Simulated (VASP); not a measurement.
# ZnAu: formation energy of a vacancy on the Au site, part 4 of 4

Aim: the formation energy and local structure of a vacancy on the Au site in ZnAu. The start is a cell from a database of measured crystal structures.

VASP 6.6.1, plane waves and PAW; the level of theory is named at each step.

So far. Step 5 (Reference Zn): The run ended after 22 ionic steps, 0.053 eV below its first step, once forces and stress met EDIFFG = -0.02. Step 5 (Reference Zn): Energy at zero smearing: -26.94549 eV.

## 6. Relaxing the defect

This step: SCAN; plane waves and PAW (Au, Zn) (VASP 6.6.1).

System of this step: Zn16Au15. The cell holds 31 atoms: 15 Au and 16 Zn. Cell: a = 8.826 Å, b = 8.826 Å, c = 8.826 Å, α = 60.0°, β = 60.0°, γ = 60.0°. It derives from ZnAu. Nearest the centre at fractional (0.000, 0.000, 0.000): Zn31 at 2.70 Å, Zn16 at 2.70 Å, Zn30 at 2.70 Å, Zn19 at 2.70 Å, Zn18 at 2.70 Å, Zn29 at 2.70 Å, Zn17 at 2.70 Å, Zn28 at 2.70 Å.

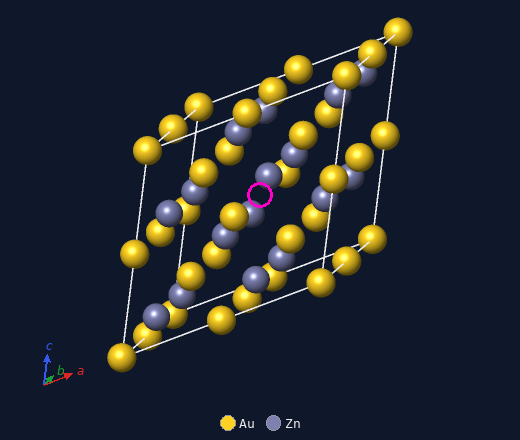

The cell of this step (gold yellow, zinc blue). A ring marks the centre wherever it is empty. Some periodic images of atoms are drawn too.

The host is treated as a metal, since its gap is under 0.3 eV or closed. The run keeps 48 symmetry operations, which cuts the number of k-points but bars distortions that break them. The atoms relax at the host's fixed cell.

The input, INCAR:

```
SYSTEM = Zn16Au15
PREC = Normal
ENCUT = 300
EDIFF = 1E-05
NELM = 120
ISMEAR = 1
SIGMA = 0.2
LREAL = Auto
ALGO = Normal
METAGGA = SCAN
LASPH = .TRUE.
NBANDS = 208
LORBIT = 11
LWAVE = .FALSE.
LCHARG = .TRUE.
KPAR = 4
IBRION = 2
NSW = 50
ISIF = 2
EDIFFG = -0.03
POTIM = 0.4
MAXMIX = 40
ISYM = 2
```

The input, POSCAR:

```
Zn16Au15
1.0
    0.0000000000      6.2407191408      6.2407191408
    6.2407191408      0.0000000000      6.2407191408
    6.2407191408      6.2407191408      0.0000000000
Au Zn
15 16
Direct
    0.5000000000      0.0000000000      0.0000000000
    0.0000000000      0.5000000000      0.0000000000
    0.0000000000      0.0000000000      0.5000000000
    0.2500000000      0.2500000000      0.2500000000
    0.5000000000      0.5000000000      0.0000000000
    0.5000000000      0.0000000000      0.5000000000
    0.7500000000      0.2500000000      0.2500000000
    0.0000000000      0.5000000000      0.5000000000
    0.2500000000      0.7500000000      0.2500000000
    0.2500000000      0.2500000000      0.7500000000
    0.5000000000      0.5000000000      0.5000000000
    0.7500000000      0.7500000000      0.2500000000
    0.7500000000      0.2500000000      0.7500000000
    0.2500000000      0.7500000000      0.7500000000
    0.7500000000      0.7500000000      0.7500000000
    0.1250000000      0.1250000000      0.1250000000
    0.6250000000      0.1250000000      0.1250000000
    0.1250000000      0.6250000000      0.1250000000
    0.1250000000      0.1250000000      0.6250000000
    0.3750000000      0.3750000000      0.3750000000
    0.6250000000      0.6250000000      0.1250000000
    0.6250000000      0.1250000000      0.6250000000
    0.8750000000      0.3750000000      0.3750000000
    0.1250000000      0.6250000000      0.6250000000
    0.3750000000      0.8750000000      0.3750000000
    0.3750000000      0.3750000000      0.8750000000
    0.6250000000      0.6250000000      0.6250000000
    0.8750000000      0.8750000000      0.3750000000
    0.8750000000      0.3750000000      0.8750000000
    0.3750000000      0.8750000000      0.8750000000
    0.8750000000      0.8750000000      0.8750000000
```

The input, KPOINTS:

```
Automatic mesh
0
Gamma
3 3 3
0 0 0
```

Potentials, in the order of the species: Au and Zn (PBE family, release 64).

Run with:

```console
> mpirun -np 4 vasp_std
```

What it wrote:

```text
[banner, memory and clock lines left out]
running    4 mpi-ranks, on    1 nodes
 distrk:  each k-point on    1 cores,    4 groups
 distr:  one band on    1 cores,    1 groups

 POSCAR found type information on POSCAR AuZn
 POSCAR found :  2 types and      31 ions
 [... a notice as in an earlier step ...]

 LDA part: xc-table for (None), standard interpolation
 POSCAR, INCAR and KPOINTS ok, starting setup
 FFT: planning ... GRIDC
 FFT: planning ... GRID_SOFT
 FFT: planning ... GRID
 WAVECAR not read
 entering main loop
       N       E                     dE             d eps       ncg     rms          rms(c)
DAV:   1     0.196069510031E+04    0.19607E+04   -0.11370E+05  1664   0.166E+03
DAV:   2    -0.875048462127E+03   -0.28357E+04   -0.27158E+04  1664   0.464E+02
DAV:   3    -0.133625763516E+04   -0.46121E+03   -0.43104E+03  1696   0.166E+02
DAV:   4    -0.136257292509E+04   -0.26315E+02   -0.25653E+02  1808   0.448E+01
DAV:   5    -0.136303092528E+04   -0.45800E+00   -0.45586E+00  1800   0.497E+00    0.393E+01
DAV:   6    -0.126163107378E+04    0.10140E+03   -0.12361E+02  1776   0.359E+01    0.246E+01
DAV:   7    -0.126128713138E+04    0.34394E+00   -0.65172E+00  1936   0.128E+01    0.137E+01
DAV:   8    -0.126169669886E+04   -0.40957E+00   -0.23626E+00  1744   0.709E+00    0.241E+00
DAV:   9    -0.126163026231E+04    0.66437E-01   -0.41417E-01  2104   0.568E+00    0.106E+00
DAV:  10    -0.126163240726E+04   -0.21450E-02   -0.71891E-02  1952   0.207E+00    0.525E-01
DAV:  11    -0.126164315726E+04   -0.10750E-01   -0.64331E-02  1752   0.914E-01    0.278E-01
DAV:  12    -0.126164272340E+04    0.43386E-03   -0.13942E-02  1944   0.114E+00    0.188E-01
DAV:  13    -0.126164361131E+04   -0.88791E-03   -0.18968E-03  2128   0.557E-01    0.707E-02
DAV:  14    -0.126164391886E+04   -0.30755E-03   -0.60593E-04  1896   0.256E-01    0.282E-02
DAV:  15    -0.126164382101E+04    0.97855E-04   -0.22808E-04  1744   0.894E-02    0.224E-02
DAV:  16    -0.126164376127E+04    0.59737E-04   -0.11155E-05   904   0.230E-02    0.141E-02
DAV:  17    -0.126164365990E+04    0.10137E-03   -0.16437E-05   992   0.549E-02    0.415E-03
DAV:  18    -0.126164365370E+04    0.61986E-05   -0.10447E-05   880   0.128E-02
   1 F= -.12616437E+04 E0= -.12616510E+04  d E =-.126164E+04
 curvature:   0.00 expect dE= 0.000E+00 dE for cont linesearch  0.000E+00
 trial: gam= 0.00000 g(F)=  0.858E-01 g(S)=  0.000E+00 ort = 0.000E+00 (trialstep = 0.100E+01)
 search vector abs. value=  0.858E-01
 bond charge predicted
       N       E                     dE             d eps       ncg     rms          rms(c)
DAV:   1    -0.126167904639E+04   -0.35386E-01   -0.19640E+01  1664   0.963E+00    0.446E-01
DAV:   2    -0.126172581012E+04   -0.46764E-01   -0.16243E-01  1744   0.126E+00    0.261E-01
DAV:   3    -0.126172690184E+04   -0.10917E-02   -0.13174E-02  2136   0.124E+00    0.293E-01
DAV:   4    -0.126173283291E+04   -0.59311E-02   -0.20752E-02  2112   0.131E+00    0.611E-01
DAV:   5    -0.126173005528E+04    0.27776E-02   -0.54754E-03  2016   0.616E-01    0.494E-01
DAV:   6    -0.126172917667E+04    0.87861E-03   -0.19286E-03  2048   0.541E-01    0.499E-01
DAV:   7    -0.126172911431E+04    0.62355E-04   -0.47067E-04  1720   0.963E-02    0.482E-01
DAV:   8    -0.126172737706E+04    0.17373E-02   -0.18413E-03  1856   0.483E-01    0.382E-01
DAV:   9    -0.126172573489E+04    0.16422E-02   -0.53279E-03  2064   0.871E-01    0.193E-01
DAV:  10    -0.126172624011E+04   -0.50522E-03   -0.13570E-03  1728   0.132E-01    0.145E-01
DAV:  11    -0.126172628399E+04   -0.43884E-04   -0.19812E-04  2104   0.124E-01    0.740E-02
DAV:  12    -0.126172637815E+04   -0.94160E-04   -0.22644E-04  2168   0.143E-01    0.160E-02
DAV:  13    -0.126172634899E+04    0.29164E-04   -0.10304E-04  2024   0.675E-02    0.920E-03
DAV:  14    -0.126172632304E+04    0.25952E-04   -0.21951E-05  1000   0.250E-02    0.663E-03
DAV:  15    -0.126172634297E+04   -0.19931E-04   -0.89825E-06   856   0.252E-02    0.376E-03
DAV:  16    -0.126172632895E+04    0.14018E-04   -0.23688E-06   856   0.142E-02    0.177E-03
DAV:  17    -0.126172633495E+04   -0.59937E-05   -0.94116E-07   856   0.389E-03
   2 F= -.12617263E+04 E0= -.12617350E+04  d E =-.826812E-01
[... from here on, the cycles between the ionic steps are left out ...]
   3 F= -.12618564E+04 E0= -.12618652E+04  d E =-.212699E+00
   4 F= -.12618640E+04 E0= -.12618723E+04  d E =-.220370E+00
   5 F= -.12618654E+04 E0= -.12618738E+04  d E =-.221738E+00
   6 F= -.12618656E+04 E0= -.12618741E+04  d E =-.221983E+00
   7 F= -.12618634E+04 E0= -.12618720E+04  d E =-.219713E+00
   8 F= -.12618656E+04 E0= -.12618741E+04  d E =-.221958E+00
   9 F= -.12618742E+04 E0= -.12618825E+04  d E =-.854534E-02
  10 F= -.12618961E+04 E0= -.12619047E+04  d E =-.305336E-01
  11 F= -.12618565E+04 E0= -.12618681E+04  d E =0.915554E-02
  12 F= -.12618985E+04 E0= -.12619082E+04  d E =-.328385E-01
  13 F= -.12619058E+04 E0= -.12619149E+04  d E =-.401468E-01
  14 F= -.12619060E+04 E0= -.12619150E+04  d E =-.403995E-01
  15 F= -.12619061E+04 E0= -.12619152E+04  d E =-.405124E-01
  16 F= -.12618969E+04 E0= -.12619066E+04  d E =0.922624E-02
  17 F= -.12619064E+04 E0= -.12619155E+04  d E =-.274527E-03
  18 F= -.12619064E+04 E0= -.12619156E+04  d E =-.314354E-03
  19 F= -.12619064E+04 E0= -.12619156E+04  d E =-.314756E-03
  20 F= -.12619067E+04 E0= -.12619157E+04  d E =-.245128E-03
 trial-energy change:   -0.000245  1 .order   -0.000184   -0.001757    0.001388
 step:   1.5788(harm=  1.5031)  dis= 0.00236  next Energy= -1261.906966 (dE=-0.528E-03)
 bond charge predicted
       N       E                     dE             d eps       ncg     rms          rms(c)
DAV:   1    -0.126190640296E+04    0.27746E-03   -0.18700E-01  1664   0.943E-01    0.579E-02
DAV:   2    -0.126190696489E+04   -0.56193E-03   -0.13984E-03  1760   0.118E-01    0.373E-03
DAV:   3    -0.126190697903E+04   -0.14144E-04   -0.38273E-05  1448   0.169E-02    0.141E-03
DAV:   4    -0.126190697567E+04    0.33589E-05   -0.16821E-06   848   0.526E-03
  21 F= -.12619070E+04 E0= -.12619160E+04  d E =-.536999E-03
 curvature:  -0.76 expect dE=-0.149E-03 dE for cont linesearch -0.554E-05
 trial: gam= 0.40976 g(F)=  0.197E-03 g(S)=  0.000E+00 ort =-0.695E-04 (trialstep = 0.247E+01)
 search vector abs. value=  0.251E-03
 reached required accuracy - stopping structural energy minimisation
```

Elapsed: 16 min, on 4 MPI ranks of AMD EPYC 9R45, shared host; peak memory 1.4 GiB; 65 min of CPU time.

OUTCAR, selected parts (step 6):

```text
   k-points           NKPTS =      4   k-points in BZ     NKDIM =      4   number of bands    NBANDS=    208

   NELECT =     357.0000    total number of electrons

 E-fermi :   6.6289

 k-point     1 :       0.0000    0.0000    0.0000
  band No.  band energies     occupation
    ...
    172       4.5048      2.00000
    173       4.5049      2.00000
    174       4.7926      2.00000
    175       4.7927      2.00000
    176       4.7927      2.00000
    177       7.2091     -0.00032
    178       7.2091     -0.00032
    179       7.9030     -0.00000
    180       8.6677     -0.00000
    181       9.3583     -0.00000
    ...

  Total       -6.7320547     -6.7320547     -6.7320547     -0.0000000     -0.0000000      0.0000000
  in kB      -22.1883144    -22.1883144    -22.1883144     -0.0000000     -0.0000000      0.0000000
  external PRESSURE =     -22.1883144 kB  Pullay stress =       0.0000000 kB

 POSITION                                       TOTAL-FORCE (eV/Angst)
 -----------------------------------------------------------------------------------
      0.00000      3.12036      3.12036        -0.000000      0.000000     -0.000000
      3.12036      0.00000      3.12036        -0.000000      0.000000     -0.000000
      3.12036      3.12036      0.00000        -0.000000      0.000000     -0.000000
      3.12036      3.12036      3.12036        -0.000000      0.000000     -0.000000
      3.12036      3.12036      6.24072        -0.000000      0.000000     -0.000000
      3.12036      6.24072      3.12036        -0.000000      0.000000     -0.000000
      3.05013      6.24072      6.24072        -0.014847      0.000000     -0.000000
      6.24072      3.12036      3.12036        -0.000000      0.000000     -0.000000
      6.24072      3.05013      6.24072        -0.000000     -0.014847     -0.000000
      6.24072      6.24072      3.05013        -0.000000      0.000000     -0.014847
      6.24072      6.24072      6.24072        -0.000000      0.000000     -0.000000
      6.24072      6.24072      9.43131        -0.000000      0.000000      0.014847
      6.24072      9.43131      6.24072        -0.000000      0.014847     -0.000000
      9.43131      6.24072      6.24072         0.014847      0.000000     -0.000000
      9.36108      9.36108      9.36108        -0.000000      0.000000     -0.000000
      1.50772      1.50772      1.50772         0.003932      0.003932      0.003932
      1.50772      4.73300      4.73300         0.003932     -0.003932     -0.003932
      4.73300      1.50772      4.73300        -0.003932      0.003932     -0.003932
      4.73300      4.73300      1.50772        -0.003932     -0.003932      0.003932
      4.69231      4.69231      4.69231         0.011934      0.011934      0.011934
      4.69231      4.69231      7.78913         0.011934      0.011934     -0.011934
      4.69231      7.78913      4.69231         0.011934     -0.011934      0.011934
      4.69231      7.78913      7.78913         0.011934     -0.011934     -0.011934
      7.78913      4.69231      4.69231        -0.011934      0.011934      0.011934
[...]
-----------------------------------------------------------------------------------
    total drift:                                0.000000      0.000000     -0.000000

  FREE ENERGIE OF THE ION-ELECTRON SYSTEM (eV)
  ---------------------------------------------------
  free  energy   TOTEN  =     -1261.9069756727 eV

  energy  without entropy=    -1261.9341757878  energy(sigma->0) =    -1261.91604238

[... 7 parts as in an earlier step ...]

[... 8 further parts left out ...]
```

The steps of the relaxation:

```tsv
step	energy less that of the first step (eV)	largest force (eV/Å)
1	0.0000	0.4346
2	-0.0827	0.3356
3	-0.2127	0.1653
4	-0.2204	0.1155
5	-0.2217	0.0685
6	-0.2220	0.0783
7	-0.2197	0.1482
8	-0.2220	0.0832
9	-0.2305	0.1293
10	-0.2525	0.1943
11	-0.2128	0.2279
12	-0.2548	0.1879
13	-0.2621	0.0547
14	-0.2624	0.0651
15	-0.2625	0.0443
16	-0.2532	0.2117
17	-0.2627	0.0378
18	-0.2628	0.0336
19	-0.2628	0.0376
20	-0.2630	0.0572
21	-0.2633	0.0207
```

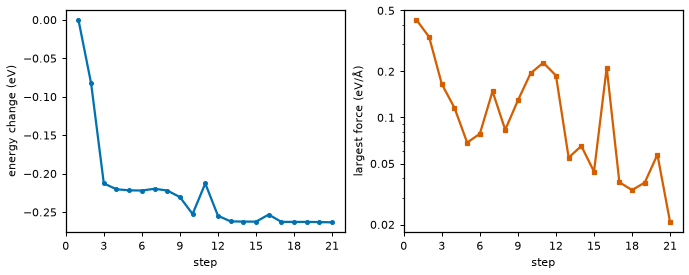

Energy and largest force along the relaxation.

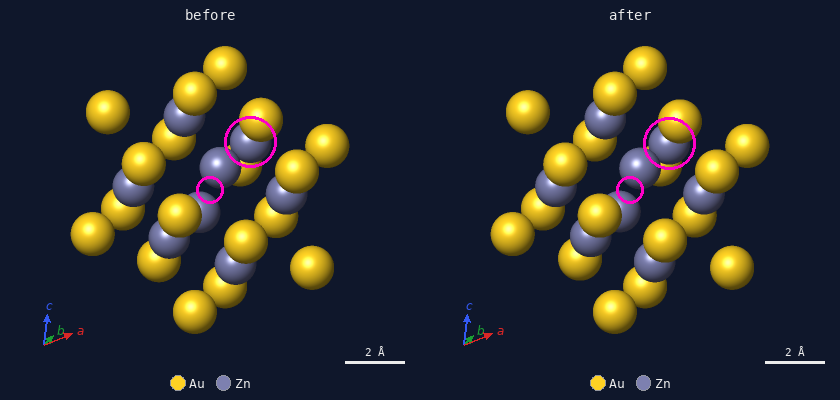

Before and after: the atoms that start within 5 Å of the centre. Zn16, which moves most, is ringed if it is among them. A ring with no atom in it marks the empty centre.

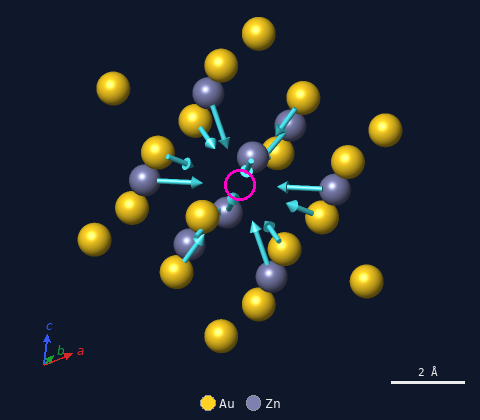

Displacements in the relaxation near the centre, exaggerated; the longest in the cell stands for 0.09 Å. A ring marks the centre wherever it is empty.

The atoms that moved most (Å):

```tsv
atom	dx	dy	dz	length
Zn16	-0.052	-0.052	-0.052	0.091
Zn31	0.052	0.052	0.052	0.091
Zn30	0.052	-0.052	-0.052	0.091
Zn28	-0.052	-0.052	0.052	0.091
Zn29	-0.052	0.052	-0.052	0.091
Zn19	0.052	0.052	-0.052	0.091
Zn18	0.052	-0.052	0.052	0.091
Zn17	-0.052	0.052	0.052	0.091
```

Final coordinates:

```cif
data_structure
_symmetry_space_group_name_H-M 'P 1'
_symmetry_Int_Tables_number 1
_cell_length_a 8.8257
_cell_length_b 8.8257
_cell_length_c 8.8257
_cell_angle_alpha 60.000
_cell_angle_beta 60.000
_cell_angle_gamma 60.000
_cell_volume 486.11
loop_
_atom_site_label
_atom_site_type_symbol
_atom_site_fract_x
_atom_site_fract_y
_atom_site_fract_z
_atom_site_occupancy
Au1 Au 0.50000 0.00000 0.00000 1
Au2 Au 0.00000 0.50000 0.00000 1
Au3 Au 0.00000 0.00000 0.50000 1
Au4 Au 0.25000 0.25000 0.25000 1
Au5 Au 0.50000 0.50000 0.00000 1
Au6 Au 0.50000 0.00000 0.50000 1
Au7 Au 0.75563 0.24437 0.24437 1
Au8 Au 0.00000 0.50000 0.50000 1
Au9 Au 0.24437 0.75563 0.24437 1
Au10 Au 0.24437 0.24437 0.75563 1
Au11 Au 0.50000 0.50000 0.50000 1
Au12 Au 0.75563 0.75563 0.24437 1
Au13 Au 0.75563 0.24437 0.75563 1
Au14 Au 0.24437 0.75563 0.75563 1
Au15 Au 0.75000 0.75000 0.75000 1
Zn16 Zn 0.12080 0.12080 0.12080 1
Zn17 Zn 0.63761 0.12080 0.12080 1
Zn18 Zn 0.12080 0.63761 0.12080 1
Zn19 Zn 0.12080 0.12080 0.63761 1
Zn20 Zn 0.37594 0.37594 0.37594 1
Zn21 Zn 0.62406 0.62406 0.12783 1
Zn22 Zn 0.62406 0.12783 0.62406 1
Zn23 Zn 0.87217 0.37594 0.37594 1
Zn24 Zn 0.12783 0.62406 0.62406 1
Zn25 Zn 0.37594 0.87217 0.37594 1
Zn26 Zn 0.37594 0.37594 0.87217 1
Zn27 Zn 0.62406 0.62406 0.62406 1
Zn28 Zn 0.87920 0.87920 0.36239 1
Zn29 Zn 0.87920 0.36239 0.87920 1
Zn30 Zn 0.36239 0.87920 0.87920 1
Zn31 Zn 0.87920 0.87920 0.87920 1
```

Numbers from this step:

```yaml
electronic_cycles: 152
electrons: 357
free_energy_toten: -1261.9070 eV
energy_at_zero_smearing: -1261.9160 eV
fermi_energy: 6.629 eV
```

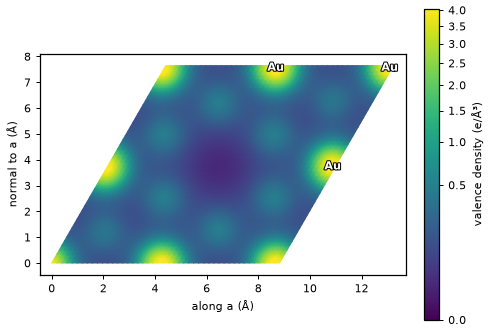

Valence density in the ac plane at fractional y = 0.000, through the centre, with atoms of Au within 0.45 Å of it. It is the smooth field of the valence electrons, not physical close to the nuclei. The colour scale is stretched toward low values.

The run ended after 21 ionic steps, 0.263 eV below its first step, once the forces on the free atoms met EDIFFG = -0.03.

The 8 first neighbours (Zn) lie 2.70 Å from the site in the perfect crystal and 2.61 Å on average after the relaxation (-3.4 %).

## 7. Putting the energies together

This step: point defect, SCAN; plane waves and PAW (VASP 6.6.1).

Derived from the runs above.

Numbers from this step:

```
formation energy of the neutral defect : 0.3489 eV
host formation enthalpy                : -0.2619 eV/atom
```

Formation energy:

```tsv
formation energy (eV)	largest move (Å)
0.3489	0.09086
```

The formation energy is the energy of the relaxed defect cell less that of the perfect cell, with each removed atom booked to its reference and each added atom taken from it.

References, in eV an atom: Au -69.221 (crystal Fm-3m) and Zn -13.473 (crystal P6_3/mmc). They were run at the supercell's cutoff and functional, without U, and count both elements from their own phases.

## 8. Outcome

```json
{
 "formation energy at charge 0": "0.349 eV",
 "host formation enthalpy": "-0.262 eV/atom"
}
```

**Reading.** A vacancy on the Au site costs 0.35 eV, with every exchanged atom at the energy of its element. The 8 first neighbours (Zn) lie 2.70 Å from the site in the perfect crystal and 2.61 Å on average after the relaxation (-3.4 %). With metallic smearing the value can move by tenths of an eV with the k mesh. The supercell of 32 atoms is small, so interactions between images remain.

[Lines on the potential files, build, host, timing and source positions are cut from VASP's logs without a mark.]

[Logs are printed without paths, hosts, clocks, repeated set-up lines and the standing remarks that a program may print on its own settings, such as how far it seeks lower states.]

[Hosts, paths, dates, database ids (printed as entryN), source tags and the programs' standing remarks are cut or masked in the printed files.]

[Runs that stopped without an error message from VASP are left out.]

[In band tables of VASP the shares of atoms and orbitals are scaled to a sum of 1 inside the atoms' spheres.]
